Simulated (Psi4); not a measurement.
# HNC (hydrogen isocyanide) at HF/3-21G

Aim: the vertical electron affinity of HNC (hydrogen isocyanide) at HF/3-21G, from 2 runs. 

The results are computed with Psi4 1.11.

**Experimental background.**

NIST CCCBDB quotes, for the gas: dipole moment 3.05 D.

The results are compared with them further down.

### 1 The system as given

The species is HNC (3 atoms), meant as a singlet with charge 0. SMILES: `[C-]#[NH+]`. Geometry: relaxed at PBE0-D4/def2-TZVP.

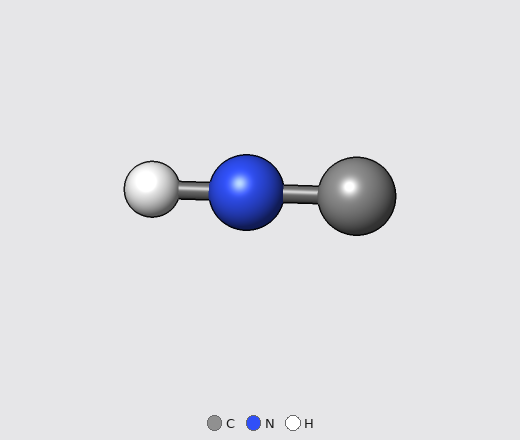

The structure, seen from a chosen angle (carbon grey, nitrogen blue, hydrogen white).

### 2 A single-point energy at HF/3-21G

chn.xyz

```xyz
3
CHN
C     -0.623470     0.883520    -0.241540
N      0.031410    -0.044070     0.012200
H      0.592060    -0.839450     0.229340
```

chn_ase.py

```python
import numpy as np
from ase.calculators.psi4 import Psi4
from ase.io import read

mol = read('chn.xyz')
calc = Psi4(atoms=mol, method='scf', basis='3-21G', memory='1600MB', num_threads=1, charge=0, multiplicity=1, label='chn')
calc.psi4.set_options({'puream': True, 'e_convergence': 1e-09, 'd_convergence': 1e-08, 'scf_type': 'pk'})
mol.calc = calc

print(f'energy: {mol.get_potential_energy():.6f} eV')
```

Launch:

```
python chn_ase.py
```

chn.dat:

```text
[...]
  Running in c1 symmetry.
[...]
  Nuclear repulsion =   24.287414571477516
[...]
  Multiplicity = 1
[...]
  Nalpha       = 7
  Nbeta        = 7
[...]
    Number of basis functions: 20
[...]
   @RHF iter   1:   -92.32663344174692   -7.57333e-01   7.60082e-03 DIIS/ADIIS
[...]
   @RHF iter   9:   -92.33949519849244   -2.67164e-12   8.67483e-09 DIIS
[...]
    Orbital Energies [Eh]
    ---------------------
    Doubly Occupied:
       1A    -15.524920     2A    -11.234706     3A     -1.267939
       4A     -0.865214     5A     -0.513338     6A     -0.513338
       7A     -0.472798
[...]
  @RHF Final Energy:   -92.33949519849244
   => Energetics <=
    Nuclear Repulsion Energy =             24.2874145714775160
    One-Electron Energy =                -172.4693170317010242
    Two-Electron Energy =                  55.8424072617310614
    Total Energy =                        -92.3394951984924433
[...]
 Multipole Moments:
 ------------------------------------------------------------------------------------
     Multipole            Electronic (a.u.)      Nuclear  (a.u.)        Total (a.u.)
 ------------------------------------------------------------------------------------
 L = 1.  Multiply by 2.5417464519 to convert [e a0] to [Debye]
 Dipole X            :         -0.1515544            0.7779449            0.6263905
 Dipole Y            :          0.2145434           -1.1030397           -0.8884963
 Dipole Z            :         -0.0587300            0.3013419            0.2426118
 Magnitude           :                                                    1.1138453
[...]
```

Standard output:

```text
energy: -2512.685649 eV
```

Wall time 2.6 s (1 thread of Intel Xeon at 2.70GHz, shared host); peak memory 0.19 GiB.

### 3 The doublet anion at the same level

chn.xyz is that of step 2.

calc.py

```python
import psi4

psi4.set_memory('1600 MB')
psi4.set_num_threads(1)
psi4.core.set_output_file('psi4.out', False)

with open('chn.xyz') as f:
    atoms = ''.join(f.readlines()[2:])
m = psi4.geometry('-1 2\n' + atoms + 'symmetry c1')

psi4.set_options({
    'basis': '3-21G',
    'reference': 'uhf',
    'puream': True,
    'e_convergence': 1e-09,
    'd_convergence': 1e-08,
    'scf_type': 'pk',
    'maxiter': 100,
})

e_tot, wfn = psi4.energy("hf", molecule=m, return_wfn=True)
print(f'hf energy: {e_tot:.10f} Eh')
```

Launch:

```
python calc.py
```

psi4.out:

```text
[...]
  Running in c1 symmetry.
[...]
  Nuclear repulsion =   24.287414571477516
[...]
  Multiplicity = 2
[...]
  Nalpha       = 8
  Nbeta        = 7
[...]
    Number of basis functions: 20
[...]
   @UHF iter   1:   -92.08691457532927   -5.17615e-01   1.76364e-02 ADIIS/DIIS
[...]
   @UHF iter  15:   -92.15151054744244   -2.13163e-13   6.06874e-09 DIIS
[...]
   @S^2 Observed:                7.555924631E-01
[...]
    Orbital Energies [Eh]
    ---------------------
    Alpha Occupied:
       1A    -15.122595     2A    -10.800788     3A     -0.897227
       4A     -0.521636     5A     -0.230100     6A     -0.151068
       7A     -0.133619     8A      0.157977
    Alpha Virtual:
       9A      0.518986    10A      0.555123    11A      0.881556
      12A      1.245257    13A      1.304691    14A      1.353710
      15A      1.588002    16A      1.725720    17A      1.761571
      18A      1.954799    19A      2.255014    20A      3.059274
    Beta Occupied:
[...]
  @UHF Final Energy:   -92.15151054744244
   => Energetics <=
    Nuclear Repulsion Energy =             24.2874145714775160
    One-Electron Energy =                -177.5951597525753130
    Two-Electron Energy =                  61.1562346336553588
    Total Energy =                        -92.1515105474424416
  UHF NO Occupations:
  HONO-2 :    6  A 1.9990524
  HONO-1 :    7  A 1.9988499
[...]
 Multipole Moments:
 ------------------------------------------------------------------------------------
     Multipole            Electronic (a.u.)      Nuclear  (a.u.)        Total (a.u.)
 ------------------------------------------------------------------------------------
 L = 1.  Multiply by 2.5417464519 to convert [e a0] to [Debye]
 Dipole X            :          0.1121373            0.8312849            0.9434222
 Dipole Y            :         -0.1491497           -1.1052905           -1.2544402
 Dipole Z            :          0.0000000            0.0000000            0.0000000
 Magnitude           :                                                    1.5696069
[...]
```

The script printed:

```text
hf energy: -92.1515105474 Eh
```

Wall time 2.5 s (1 thread of Intel Xeon at 2.70GHz, shared host); peak memory 0.18 GiB.

### 4 Outcome

Level: HF/3-21G.

| quantity | value |
| --- | --- |
| singlet HNC: total energy | -92.33950 Eh |
| singlet HNC: dipole moment | 2.83 D |
| singlet HNC: HOMO energy | -12.87 eV |
| singlet HNC: LUMO energy | 5.88 eV |
| singlet HNC: HOMO–LUMO gap | 18.75 eV |
| doublet anion: total energy | -92.15151 Eh |
| doublet anion: HOMO energy (highest over α and β) | 4.30 eV |
| doublet anion: LUMO energy (lowest over α and β) | 14.12 eV |
| doublet anion: ⟨S²⟩ | 0.756 |
| vertical electron affinity (to the doublet anion) | -5.115 eV |

The anion lies 5.12 eV (494 kJ/mol) above the neutral: the electron isn't bound at this level, and such a value depends on the basis. Without diffuse functions anions come out too high. Hartree–Fock misses the correlation that binds many anions. At HF/3-21G: The measured dipole moment is 3.05 D (NIST CCCBDB); the computed value is 0.22 D (7 %) too low. The HOMO (doublet anion) lies at positive energy, 4.30 eV: the electron is unbound at this level or held by a compact basis; values depend on the basis.
